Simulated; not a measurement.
# Br_F in MgF₂: formation energy and charge states

Br on an F site (Br_F) in MgF₂ (P4₂/mnm), in a supercell of 72 atoms, by PBEsol. Formation energies are given with chemical potentials of the pure elements. For F that is the F-rich limit. Other conditions shift all charge states alike, by an amount that depends on the compounds of Br too. Each straight piece belongs to one charge state, whose charge is the slope; dots mark the transition levels.

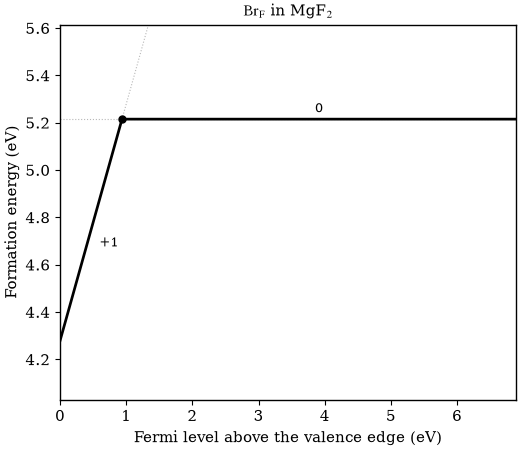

## Questions

1. Which charge state is the lowest with the Fermi level 5.5 eV above the valence edge, and what does the defect cost there?
2. Where is the level ε(+1/0)?
3. Does it act as a donor or an acceptor when the Fermi level is in the middle of the gap?

## Answers

1. 0, at 5.22 eV.
2. 0.94 eV above the valence edge, which is 5.95 eV below the conduction edge.
3. Neither: it is neutral there.

Charge states from +1 to −1 were run. In charge state −1 carriers would sit in a band of the host, so it is left out. Charged states carry corrections for the periodic images and the potential's zero, of up to 0.61 eV. PBEsol gives a gap of 6.89 eV, probably less than the measured one, and it can misplace deep levels by an eV or more. Br is taken from the pure element. If one of its compounds is more stable under these conditions, the defect costs more, by the same amount in every charge state.

Values given without a source come from calculations.

Measured cost of this study's runs, whether or not they are used above, all on 4 threads of Arm Neoverse V1, shared host:

| run | level | formula | atoms | charge | k-mesh | cutoff | runs | wall time |
| --- | --- | --- | --- | --- | --- | --- | --- | --- |
| relaxation of atoms | PBEsol, spin-polarised | Mg24BrF47 | 72 | -1 | 1×1×1 | 420 eV | 1 | 4.2 min |
| relaxation of atoms | PBEsol | Mg24BrF47 | 72 | 0 | 1×1×1 | 420 eV | 1 | 85 s |
| relaxation of atoms | PBEsol, spin-polarised | Mg24BrF47 | 72 | +1 | 1×1×1 | 420 eV | 1 | 3.7 min |
| relaxation of atoms | PBEsol | MgF2 | 18 | 0 | 2×2×1 | 420 eV | 1 | 2.2 s |
| SCF and bands | PBEsol | MgF2 | 6 | 0 | 6×6×9 | 420 eV | 2 | 3.1 to 3.2 s each |
| SCF and fields at the nuclei, from a saved state | PBEsol, spin-polarised | Mg24BrF47 | 72 | -1 | 2×2×2 | 420 eV | 1 | 3.3 min |
| SCF, from a saved state | PBEsol | Mg24BrF47 | 72 | 0 | 2×2×2 | 420 eV | 3 | 86 to 94 s each |
| SCF and fields at the nuclei, from a saved state | PBEsol, spin-polarised | Mg24BrF47 | 72 | +1 | 2×2×2 | 420 eV | 1 | 3.3 min |
| SCF | PBEsol | MgF2 | 18 | 0 | 4×4×2 | 420 eV | 1 | 1.7 s |
| place-levels (post-processing) | PBEsol | Mg24BrF47 | 72 | 0 | – | – | 1 | 0.4 s |

Each time is that of one step. Some steps read the files of earlier runs, which need not all be listed here.
